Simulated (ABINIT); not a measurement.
# Band structure of AlN

AlN in the cubic space group F4̄3m, with a = 4.368 Å. The plot shows bands taken from an LDA calculation by ABINIT (a plane-wave cutoff of 980 eV). Dots are the computed points. Zero is the top of the valence band.

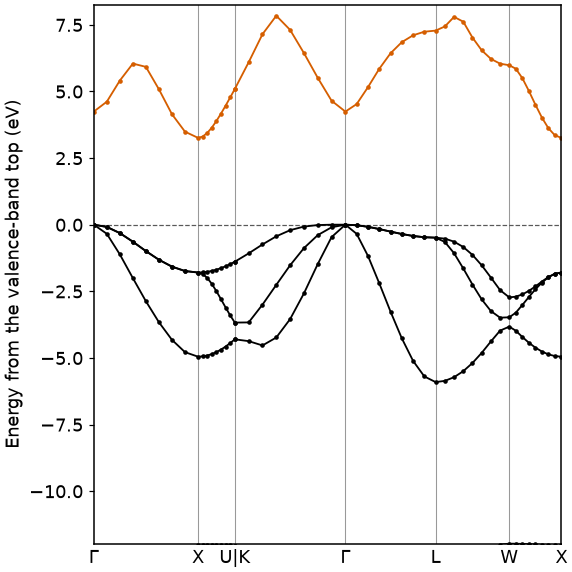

Along this path the valence-band top lies at Γ and the conduction-band bottom at X. That makes an indirect gap of 3.26 eV. Vertical transitions start at 4.24 eV, at Γ. The uppermost set of filled bands, three in number, spans 5.9 eV on these lines. LDA as a rule gives too small a gap, so the measured one is probably larger. This is not the usual form of AlN, which has the space group P6₃mc.

Wall times in the study that this comes from, which may hold more runs than are used here (ABINIT, LDA, AlN, 2 atoms, cutoff 36 Ha), all on 8 MPI ranks of Arm Neoverse V2, shared host:

| run | k-mesh | wall time |
| --- | --- | --- |
| SCF | 8×8×8 | 2.7 s |
| bands | – | 2.5 s |

Each time is that of one step. Some steps read the files of earlier runs, which need not all be listed here.
